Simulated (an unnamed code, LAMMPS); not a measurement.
# Glassy NaFeSi2O6 (120 atoms): a short ab initio trajectory

Aim: follow glassy NaFeSi2O6 (120 atoms) for a short time with forces from DFT, then look at structure and electrons in the last frame.

Program: the unnamed code. Level of theory: Kohn-Sham DFT, PBE, PAW (set soft_2), plane waves. Results are calculated unless marked as measured.

**Experiments to compare with.** Gaussian fit of the first maximum of the total correlation function from room-temperature neutron diffraction (“Nature and distribution of iron sites in a sodium silicate glass   investigated by neutron diffraction and EPSR simulation”, 2008, arxiv:0805.1850): nearest Si–O distance 1.63 Å; number of O about Si 3.9; nearest Fe–O distance 1.89 Å (by neutron diffraction, T(r) peak position); nearest O–O distance 2.66 Å (by neutron diffraction, T(r) peak position); number of O about Fe 4.3 (by neutron diffraction with Fe isotope substitution, Gaussian fit).

## (1) Starting point

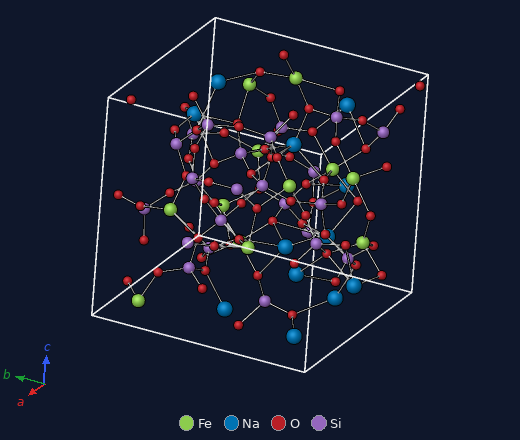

The cell as given, from a free direction (iron green, sodium blue, oxygen red, silicon purple). Bonds to atoms that aren't drawn are left out. Some periodic images of atoms are drawn too.

The cell holds 120 atoms: 12 Fe, 12 Na, 72 O and 24 Si. Cell: a = 11.856 Å, b = 11.856 Å, c = 11.856 Å, α = 90.0°, β = 90.0°, γ = 90.0°. 120 atoms (12 Fe, 12 Na, 72 O, 24 Si) placed at random at 2.76 g/cm³, melted at 4500 K for 20 ps at fixed volume with the Morse and Coulomb pair potential with partial charges (Pedone, Malavasi, Menziani, Cormack and Segre, J. Phys. Chem. B 110, 11780 (2006)). Quenched from 4500 K to 300 K at 10 K/ps and fixed volume, held 5 ps.

Before any run, some limits are plain. The quench rate of 10 K/ps is many orders above laboratory rates, so the cell is likely richer in defects and strain than a real sample. The network of bonds at the start is that of the classical potential that made the cell, and needn't be the one that DFT or experiment would give. Without a Hubbard term or exact exchange, open shells on Fe are likely too delocalised. Only the Γ point is sampled, in a cell whose shortest periodic width is 12 Å.

## (2) The classical run that made the cell

A classical potential makes the cell.

This step: classical MD, Morse and Coulomb pair potential with partial charges (Pedone, Malavasi, Menziani, Cormack and Segre, J. Phys. Chem. B 110, 11780 (2006)) (LAMMPS 22 Jul 2025 - Update 4).

Input file in.lmp:

```
# melt-quench of Fe12Na12O72Si24
units metal
atom_style charge
boundary p p p
region box block 0 11.8563 0 11.8563 0 11.8563
create_box 4 box
mass 1 55.8450   # Fe
mass 2 22.9898   # Na
mass 3 15.9990   # O
mass 4 28.0850   # Si
create_atoms 1 random 12 40881 NULL overlap 1.5 maxtry 2000
create_atoms 2 random 12 40888 NULL overlap 1.5 maxtry 2000
create_atoms 3 random 72 40895 NULL overlap 1.5 maxtry 2000
create_atoms 4 random 24 40902 NULL overlap 1.5 maxtry 2000
pair_style hybrid/overlay pedone 5.5 coul/long 8.0
pair_coeff * * coul/long
pair_coeff 1 3 pedone 0.418981 1.620376 2.382183 2   # Fe-O
pair_coeff 2 3 pedone 0.023363 1.763867 3.006315 5   # Na-O
pair_coeff 3 3 pedone 0.042395 1.379316 3.618701 22   # O-O
pair_coeff 3 4 pedone 0.340554 2.006700 2.100000 1   # Si-O
set type 1 charge 1.8
set type 2 charge 0.6
set type 3 charge -1.2
set type 4 charge 2.4
kspace_style pppm 1.0e-4
neigh_modify delay 0 every 1 check yes
thermo_style custom step time temp pe press density
thermo_modify norm yes
timestep 0.002
thermo 100
min_style cg
minimize 1e-4 1e-4 200 2000
reset_timestep 0
velocity all create 4500 40882 mom yes dist gaussian
# [... 11 lines left out ...]
fix md all nvt temp 4500 300 0.2
run 210000 post no
unfix md
thermo 1250
fix md all nvt temp 300 300 0.2
run 2500 post no
unfix md
write_dump all custom glass.dump id type xs ys zs modify sort id
```

Run with:

```
$ lmp -in in.lmp -log none -nocite
```

Numbers of over 12 decimals in the logs are rounded to 6 here.

What it wrote:

```text
LAMMPS (22 Jul 2025 - Update 4)
Created orthogonal box = (0 0 0) to (11.8563 11.8563 11.8563)
Created 12 atoms
Created 12 atoms
Created 72 atoms
Created 24 atoms
PPPM initialization ...
  G vector (1/distance) = 0.37456909
  grid = 12 12 12
  estimated relative force accuracy = 8.0154835e-05
   Step          Time           Temp          PotEng         Press         Density
         0   0              0             -1.9310536      476584.07      2.7618017
        89   0.178          0             -14.301036     -23111.399      2.7618017
89 steps with 120 atoms
Minimization stats:
  Stopping criterion = energy tolerance
[... 17 lines left out ...]
[... 1 line left out ...]
10000 steps with 120 atoms
   Step          Time           Temp          PotEng         Press         Density
[... 12 lines left out ...]
210000 steps with 120 atoms
   Step          Time           Temp          PotEng         Press         Density
    221000   442            311.28307     -14.473188     -51307.534      2.7618017
    221250   442.5          273.44738     -14.478444     -39658.104      2.7618017
    222500   445            339.67111     -14.474466     -47235.798      2.7618017
    223500   447            304.49319     -14.477166     -43913.651      2.7618017
2500 steps with 120 atoms
```

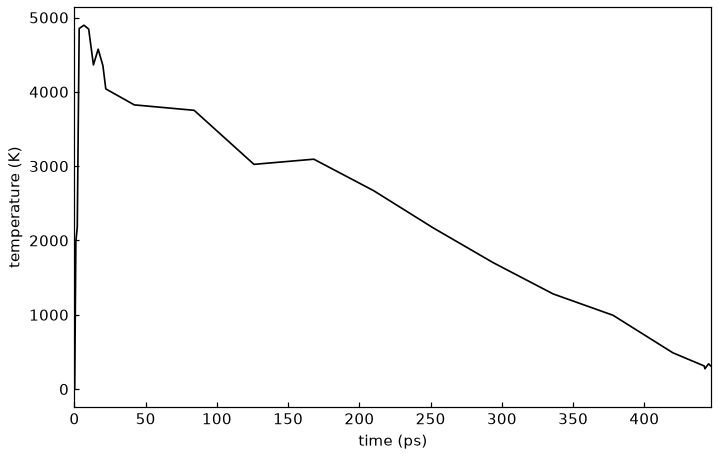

Temperature against time.

## (3) Single point at the start

The forces at the start show how far the geometry lies from a minimum of this functional.

Input file input.yaml:

```yaml
crystal:
  lattice:
    - [11.8563, 0.0, 0.0]
    - [0.0, 11.8563, 0.0]
    - [0.0, 0.0, 11.8563]
  atoms:
    - { symbol: Fe, position: [0.14913, 0.53871, 0.8977], spin: 5.0 }
    - { symbol: Fe, position: [0.43536, 0.61658, 0.95403], spin: 5.0 }
    - { symbol: Fe, position: [0.82219, 0.42832, 0.42464], spin: -5.0 }
    - { symbol: Fe, position: [0.02793, 0.58675, 0.34511], spin: 5.0 }
    - { symbol: Fe, position: [0.17244, 0.16245, 0.24958], spin: 5.0 }
    - { symbol: Fe, position: [0.60702, 0.85709, 0.37864], spin: -5.0 }
    - { symbol: Fe, position: [0.08959, 0.26808, 0.48592], spin: -5.0 }
    - { symbol: Fe, position: [0.9721, 0.44727, 0.63961], spin: -5.0 }
    - { symbol: Fe, position: [0.159, 0.69574, 0.08159], spin: -5.0 }
    - { symbol: Fe, position: [0.86587, 0.35355, 0.8747], spin: 5.0 }
    - { symbol: Fe, position: [0.49475, 0.17719, 0.7002], spin: 5.0 }
    - { symbol: Fe, position: [0.82793, 0.8709, 0.03806], spin: -5.0 }
    - { symbol: Na, position: [0.40578, 0.34944, 0.14096] }
    - { symbol: Na, position: [0.09062, 0.22643, 0.00371] }
    - { symbol: Na, position: [0.30904, 0.8206, 0.86532] }
    - { symbol: Na, position: [0.70788, 0.00807, 0.74827] }
    - { symbol: Na, position: [0.73581, 0.51268, 0.05985] }
    - { symbol: Na, position: [0.64536, 0.10746, 0.46494] }
    - { symbol: Na, position: [0.74161, 0.00605, 0.24488] }
    - { symbol: Na, position: [0.64799, 0.76124, 0.85909] }
    - { symbol: Na, position: [0.60452, 0.31619, 0.3482] }
    - { symbol: Na, position: [0.43332, 0.15998, 0.9768] }
    - { symbol: Na, position: [0.74051, 0.18203, 0.02259] }
    - { symbol: Na, position: [0.3666, 0.42391, 0.70233] }
    - { symbol: O, position: [0.18034, 0.76925, 0.62606] }
    - { symbol: O, position: [0.22682, 0.94326, 0.49712] }
    - { symbol: O, position: [0.36437, 0.87645, 0.64995] }
    - { symbol: O, position: [0.53871, 0.01525, 0.31972] }
    - { symbol: O, position: [0.38669, 0.63598, 0.38449] }
    - { symbol: O, position: [0.50628, 0.76685, 0.23594] }
    - { symbol: O, position: [0.6504, 0.22087, 0.67889] }
    - { symbol: O, position: [0.97841, 0.39608, 0.4769] }
    - { symbol: O, position: [0.429, 0.15535, 0.16623] }
    - { symbol: O, position: [0.0271, 0.02104, 0.95226] }
    - { symbol: O, position: [0.52319, 0.47451, 0.96146] }
    - { symbol: O, position: [0.49171, 0.28433, 0.84422] }
    - { symbol: O, position: [0.86753, 0.51507, 0.91658] }
    - { symbol: O, position: [0.9306, 0.87944, 0.16405] }
    - { symbol: O, position: [0.30667, 0.67078, 0.17994] }
    - { symbol: O, position: [0.03613, 0.65524, 0.93195] }
    - { symbol: O, position: [0.8505, 0.14742, 0.17053] }
    - { symbol: O, position: [0.37166, 0.08833, 0.77317] }
    - { symbol: O, position: [0.02825, 0.20336, 0.30847] }
    - { symbol: O, position: [0.18758, 0.20018, 0.80601] }
    - { symbol: O, position: [0.93919, 0.04846, 0.74562] }
    - { symbol: O, position: [0.68106, 0.64187, 0.18232] }
    - { symbol: O, position: [0.89806, 0.19162, 0.9019] }
    - { symbol: O, position: [0.57458, 0.88057, 0.72738] }
    - { symbol: O, position: [0.49067, 0.6326, 0.78929] }
    - { symbol: O, position: [0.06476, 0.71211, 0.22329] }
    - { symbol: O, position: [0.87281, 0.66848, 0.75984] }
    - { symbol: O, position: [0.15708, 0.07122, 0.11741] }
    - { symbol: O, position: [0.85356, 0.33963, 0.69939] }
    - { symbol: O, position: [0.92652, 0.82008, 0.36535] }
    - { symbol: O, position: [0.31803, 0.83905, 0.32592] }
    - { symbol: O, position: [0.11174, 0.92065, 0.3071] }
    - { symbol: O, position: [0.36974, 0.41622, 0.44614] }
    - { symbol: O, position: [0.85289, 0.54396, 0.58298] }
    - { symbol: O, position: [0.58357, 0.45513, 0.75267] }
    - { symbol: O, position: [0.30775, 0.04916, 0.31461] }
    - { symbol: O, position: [0.07879, 0.57087, 0.694] }
    - { symbol: O, position: [0.2357, 0.42754, 0.81842] }
    - { symbol: O, position: [0.2818, 0.64428, 0.94749] }
    - { symbol: O, position: [0.11982, 0.34704, 0.64543] }
    - { symbol: O, position: [0.82878, 0.72316, 0.96509] }
    - { symbol: O, position: [0.81032, 0.98216, 0.92538] }
    - { symbol: O, position: [0.23383, 0.00956, 0.92491] }
    - { symbol: O, position: [0.83484, 0.32648, 0.29886] }
    - { symbol: O, position: [0.08002, 0.62937, 0.48373] }
    - { symbol: O, position: [0.09552, 0.471, 0.26607] }
    - { symbol: O, position: [0.48452, 0.5552, 0.57665] }
    - { symbol: O, position: [0.74499, 0.93324, 0.42683] }
    - { symbol: O, position: [0.16065, 0.8511, 0.0491] }
    - { symbol: O, position: [0.68637, 0.85614, 0.12045] }
    - { symbol: O, position: [0.20452, 0.30958, 0.17216] }
    - { symbol: O, position: [0.13149, 0.48925, 0.05367] }
    - { symbol: O, position: [0.67133, 0.50583, 0.36065] }
    - { symbol: O, position: [0.70057, 0.34509, 0.90806] }
    [... 36 atom lines left out ...]
    - { symbol: Si, position: [0.72429, 0.61114, 0.31103] }
    - { symbol: Si, position: [0.14925, 0.63475, 0.60139] }
    - { symbol: Si, position: [0.91854, 0.24599, 0.23299] }
    - { symbol: Si, position: [0.9227, 0.06345, 0.87628] }
    - { symbol: Si, position: [0.36112, 0.2798, 0.46475] }
    - { symbol: Si, position: [0.49471, 0.90501, 0.62667] }
magnetization:
  spin_polarized: true
kpoints:
  mp_grid: { grid: [1, 1, 1] }
hamiltonian:
  xc: pbe
scf:
  occupations: { method: fermi_dirac, width: 0.05 }
  lower_state_search: "off"
output:
  forces: true
```

Run with:

```
$ dft run input.yaml --threads 16 --pin off --max-ram 31232MiB --backend cpu --events-out ev --progress --plain --runs-dir out
```

What it wrote:

```text
Engine: dft, aarch64-unknown-linux-gnu
Pseudopotentials: kind: paw
Pseudopotential: Fe, paw, valence charge 16, recommended cutoff 420 eV (normal), Fe.paw
Pseudopotential: Na, paw, valence charge 9, recommended cutoff 420 eV (normal), Na.paw
Pseudopotential: O, paw, valence charge 6, recommended cutoff 420 eV (normal), O.paw
Pseudopotential: Si, paw, valence charge 4, recommended cutoff 420 eV (normal), Si.paw
[... 5 lines on functional and potentials left out ...]
Crystal: 120 atoms, lattice volume = 1666.662 Å³
Basis set: ecut = 420 eV, 32531 PW (Γ), exchange–correlation on 160×160×160 points (8 copies of the dense FFT grid, shifted against one another)
Bands: 564, of which v1, the nominal top of the filled ones, is band 414 counted from 1 (413 counted from 0)
Symmetry: 1 space group operations
Space group: P1 (ITA 1), of the structure as read, at distance tolerance 1.2e-4 Å
Magnetic group: BNS 1.1 (UNI 1), of the structure as read, at distance tolerance 1.2e-4 Å
k-points: 1
[... 9 lines on functional and potentials left out ...]
Initial density: superposition of atomic densities (chi_scale 0.1, normalization cell, long waves 96 % of neutral atoms (reshape's long-wave potential 1.96 eV rms, cloud 2.32 Å wide))
Starting moments: Σ|m| = 60 μB on 12 of 120 sites
Starting magnetic order: compensated ferrimagnet; no operation exchanges its spin sublattices
Initial wavefunctions: pseudopotential atomic-orbital guess
Functional: x = pbe(κ = 0.804, μ = 0.219515), c = pbe(β = 0.066725)
SCF iter   1: F=—  HF=-127883.198651 eV  |F-HF|=—  |Δ(HF+E_count)|=         —  Δρ=1.80e-1 (↑1.77e-1 ↓1.80e-1)  dr2=1.49e3  dr2_m=2.09e2  M=0.123 μB ∫|m|=25.762 μB  β_m=0.30  ethr=3.10e-3  ⟨swp⟩=6.0  Hψ=4705  notcnv=0  defer=34
preconditioner: auto → Kerker (q_TF=auto, 2.428 Å⁻¹)  [metal: Δε(μ)=0.006 eV  Ē_g=14.459 eV  σ=0.050 eV  W_gap=0.03  n_scr=388 (ndim 8)  ℏωp=22.9 eV  f_vac=0.080  D(μ)=110.32/eV (n_scr^D=1188)]
spin=Collinear: Kerker preconditioning applied to the charge; magnetization (m = ρ↑ − ρ↓) channel mixes plain (no charge-response kernel on spin).
SCF iter   2: F=—  HF=-127854.885968 eV  |F-HF|=—  |Δ(HF+E_count)|=    2.83e1  Δρ=7.58e-2 (↑7.53e-2 ↓7.58e-2)  dr2=2.78e2  dr2_m=9.21e0  M=-0.015 μB ∫|m|=58.592 μB  β_m=1.00  ethr=3.10e-3  ⟨swp⟩=6.5  Hψ=3033  notcnv=0  defer=225
preconditioner: auto → Resta (q_TF=auto, 2.428 Å⁻¹)  ε∞=3.4  [insulator: Δε(μ)=0.478 eV  Ē_g=14.784 eV  σ=0.050 eV  W_gap=0.98  n_scr=388 (ndim 8)  ℏωp=22.9 eV  f_vac=0.077  D(μ)=0.42/eV (n_scr^D=0)  ε∞_Penn≈3.4]
spin=Collinear: Resta preconditioning applied to the charge; magnetization (m = ρ↑ − ρ↓) channel mixes plain (no charge-response kernel on spin).
SCF iter   3: F=—  HF=-127801.005615 eV  |F-HF|=—  |Δ(HF+E_count)|=    5.39e1  Δρ=3.87e-2 (↑3.75e-2 ↓3.87e-2)  dr2=8.70e1  dr2_m=2.92e-1  M=0.000 μB ∫|m|=58.481 μB  β_m=0.30  ethr=3.10e-3  ⟨swp⟩=4.0  Hψ=2268  notcnv=0  defer=246
SCF iter   4: F=—  HF=-127793.491066 eV  |F-HF|=—  |Δ(HF+E_count)|=    7.51e0  Δρ=5.29e-2 (↑5.29e-2 ↓4.74e-2)  dr2=1.16e2  dr2_m=1.67e1  M=1.654 μB ∫|m|=50.187 μB  β_m=0.30  ethr=3.10e-3  ⟨swp⟩=4.0  Hψ=2252  notcnv=0  defer=241
SCF iter   5: F=—  HF=-127792.125290 eV  |F-HF|=—  |Δ(HF+E_count)|=    1.37e0  Δρ=2.98e-2 (↑2.98e-2 ↓2.35e-2)  dr2=4.37e1  dr2_m=2.70e0  M=1.565 μB ∫|m|=55.029 μB  β_m=0.30  ethr=3.10e-3  ⟨swp⟩=3.5  Hψ=2182  notcnv=0  defer=238
SCF iter   6: F=—  HF=-127796.514613 eV  |F-HF|=—  |Δ(HF+E_count)|=    4.39e0  Δρ=2.82e-2 (↑2.82e-2 ↓2.47e-2)  dr2=3.82e1  dr2_m=2.24e0  M=-0.002 μB ∫|m|=57.765 μB  β_m=0.30  ethr=3.10e-3  ⟨swp⟩=4.0  Hψ=2473  notcnv=0  defer=240
SCF iter   7: F=—  HF=-127793.222599 eV  |F-HF|=—  |Δ(HF+E_count)|=    3.29e0  Δρ=1.80e-2 (↑1.80e-2 ↓1.61e-2)  dr2=1.65e1  dr2_m=1.15e0  M=0.013 μB ∫|m|=57.960 μB  β_m=1.00  ethr=3.10e-3  ⟨swp⟩=2.0  Hψ=1359  notcnv=0  defer=252
[...]
SCF iter  19: F=—  HF=-127791.198168 eV  |F-HF|=—  |Δ(HF+E_count)|=   2.24e-4  Δρ=1.03e-4 (↑1.03e-4 ↓7.21e-5)  dr2=3.78e-4  dr2_m=6.45e-5  M=-0.031 μB ∫|m|=57.482 μB  β_m=0.51  ethr=1.32e-7  ⟨swp⟩=2.0  Hψ=945  notcnv=0  defer=246
SCF iter  20: F=—  HF=-127791.198372 eV  |F-HF|=—  |Δ(HF+E_count)|=   2.04e-4  Δρ=7.79e-5 (↑6.49e-5 ↓7.79e-5)  dr2=2.84e-4  dr2_m=2.12e-5  M=-0.032 μB ∫|m|=57.476 μB  β_m=0.39  ethr=4.56e-8  ⟨swp⟩=2.0  Hψ=1693  notcnv=0  defer=246
SCF iter  21: F=—  HF=-127791.198356 eV  |F-HF|=—  |Δ(HF+E_count)|=   1.64e-5  Δρ=1.88e-5 (↑1.72e-5 ↓1.88e-5)  dr2=2.31e-5  dr2_m=1.76e-6  M=-0.031 μB ∫|m|=57.479 μB  β_m=0.46  ethr=3.43e-8  ⟨swp⟩=2.0  Hψ=1656  notcnv=0  defer=246
SCF iter  22: F=—  HF=-127791.198592 eV  |F-HF|=—  |Δ(HF+E_count)|=   2.36e-4  Δρ=1.64e-5 (↑1.18e-5 ↓1.64e-5)  dr2=8.54e-6  dr2_m=1.60e-6  M=-0.031 μB ∫|m|=57.477 μB  β_m=0.61  ethr=2.79e-9  ⟨swp⟩=2.5  Hψ=1955  notcnv=0  defer=246
SCF iter  23: F=—  HF=-127791.198599 eV  |F-HF|=—  |Δ(HF+E_count)|=   6.48e-6  Δρ=1.84e-5 (↑1.32e-5 ↓1.84e-5)  dr2=1.37e-5  dr2_m=1.26e-6  M=-0.031 μB ∫|m|=57.477 μB  β_m=0.61  ethr=1.03e-9  ⟨swp⟩=2.0  Hψ=1705  notcnv=0  defer=246
SCF iter  24: F=—  HF=-127791.198599 eV  |F-HF|=—  |Δ(HF+E_count)|=   9.31e-7  Δρ=1.61e-5 (↑7.67e-6 ↓1.61e-5)  dr2=8.22e-6  dr2_m=7.21e-7  M=-0.031 μB ∫|m|=57.477 μB  β_m=0.46  ethr=1.03e-9  ⟨swp⟩=2.5  Hψ=1713  notcnv=0  defer=246
SCF iter  25: F=—  HF=-127791.198599 eV  |F-HF|=—  |Δ(HF+E_count)|=   4.43e-7  Δρ=6.46e-6 (↑4.16e-6 ↓6.46e-6)  dr2=1.68e-6  dr2_m=1.29e-7  M=-0.031 μB ∫|m|=57.477 μB  β_m=0.39  ethr=9.93e-10  ⟨swp⟩=2.0  Hψ=1661  notcnv=0  defer=246
SCF iter  26: F=—  HF=-127791.198599 eV  |F-HF|=—  |Δ(HF+E_count)|=   2.31e-8  Δρ=3.14e-6 (↑3.14e-6 ↓1.94e-6)  dr2=3.22e-7  dr2_m=4.65e-8  M=-0.031 μB ∫|m|=57.477 μB  β_m=0.39  ethr=2.02e-10  ⟨swp⟩=2.0  Hψ=1642  notcnv=0  defer=246
SCF iter  27: F=-127791.198599 eV  HF=-127791.198599 eV  |F-HF|=4.13e-8  |Δ(HF+E_count)|=   6.98e-8  Δρ=1.28e-6 (↑1.08e-6 ↓1.28e-6)  dr2=7.60e-8  dr2_m=8.98e-9  M=-0.031 μB ∫|m|=57.477 μB  ethr=1.21e-11  ⟨swp⟩=2.0  Hψ=3240  notcnv=0
SCF 1 converged in 27 iterations: F = -127791.198599 eV  dr2 = 7.60e-8
[...]
SCF converged after 27 iterations
Magnetization: -0.0310 μB (413.9845 up, 414.0155 down)
Absolute magnetization: 57.4897 μB (∫|ρ↑−ρ↓|, with the PAW one-centre terms)
Spin contamination: 29.3660 ħ² per cell (⟨S²⟩ above its minimum at these occupations)
Per-site moments (μB) at R_I (Å): [(3.671720, 0.790702), (3.512792, 0.763810), (-3.704461, 0.793926), (3.534321, 0.753637), (3.605522, 0.787580), [...]
Free energy (F): -127791.198599 eV
Harris-Foulkes:  -127791.198599 eV  (|F-HF|=4.13e-8)
Internal energy: -127791.169863 eV  (E = F + TS)
E sigma→0 (E₀):  -127791.184231 eV
Entropy (-TS):   -0.028736 eV (-0.239 meV/atom)
Fermi energy:    4.572756 eV
--- Per-component energies (eV) ---
  E_band       = -9869.779294
  E_kinetic    = 19327.507353
  E_local      = -101544.705978  (includes V_loc(G=0)·N_el)
  E_nonlocal   = 8147.639872
  E_hartree    = 40630.590885
  E_xc         = -8514.144011
  E_vxc        = -10314.368674  (∫ρ·V_xc dr)
  E_paw        = -43303.473410  (= ΣΔE_a)
  E_vpaw       = -6747.225242  (= ΣTr[D̂ρ^β])
  E_aug_tail   = 0.192446  (compensation charges beyond the density's cutoff)
  E_ewald      = -42534.777020
  E_smearing   = -0.028736  (= −TS)
  E_closure    = 0.000000  (closes the sum)
  Σ components = -127791.198599   (vs F -127791.198599, Δ=0.00e0)
--- Forces (eV/Å), atoms counted from 1 ---
  atom   1  Fe    -0.34452987    -0.41054452     0.25995909
  atom   2  Fe     1.54726628    -0.85357452    -1.16885573
  atom   3  Fe     0.13401670     0.52556677    -0.57019116
  atom   4  Fe    -0.71446649     0.32954746    -0.32821382
  atom   5  Fe     0.02361024     1.05283255    -0.44228579
  atom   6  Fe    -0.81726367    -0.68315799     1.42748411
  atom   7  Fe    -1.09700595     0.66087870     0.60726517
  atom   8  Fe     0.27598946    -0.07876715    -0.50525928
  atom   9  Fe     1.21488141    -0.24583048     0.66796925
  atom  10  Fe     0.46522160     0.50856039    -1.65148755
  atom  11  Fe    -1.17106643    -0.53343243    -1.07649531
  atom  12  Fe     0.56750489    -1.28651398     0.70717138
  atom  13  Na    -0.62229901     0.11949295     0.03443892
  atom  14  Na    -0.13426813    -0.16743947    -0.63003237
[...]
atom 119  Si    -1.26475571     0.36308310    -0.31992543
  atom 120  Si     0.72371223     1.33954227    -1.40556439
  max |Σ_I F_I| component: 3.31e-4 eV/Å
```

The job ended after 35 s (16 threads of Arm Neoverse V2, shared host; peak memory 4.6 GiB; 8.9 min of CPU time).

Numbers from this run:

```
free energy            : -127791.1986 eV
free energy per atom   : -1064.9267 eV/atom
SCF cycles             : 27
r.m.s. force component : 1.234 eV/Å
longest force          : 5.957 eV/Å
Fermi energy           : 4.573 eV
total moment           : -0.03097 μB
absolute moment        : 57.49 μB
```

The r.m.s. force component of 1.2 eV/Å sets the starting point.

Length of the force by element:

| element | coordination | atoms | mean length of the force (eV/Å) | spread | least | most |
| --- | --- | --- | --- | --- | --- | --- |
| Fe | all | 12 | 1.31 | 0.490 | 0.581 | 2.12 |
| Na | all | 12 | 0.597 | 0.254 | 0.221 | 1.14 |
| O | all | 72 | 1.85 | 1.22 | 0.348 | 5.96 |
| Si | all | 24 | 2.42 | 1.01 | 1.17 | 5.67 |

[end of part 1 of 3]

[Logs are printed without paths, hosts, clocks, repeated set-up lines and the standing remarks that a program may print on its own settings, such as how far it seeks lower states.]

[Hosts, paths, dates, database ids (printed as entryN), source tags and the programs' standing remarks are cut or masked in the printed files.]
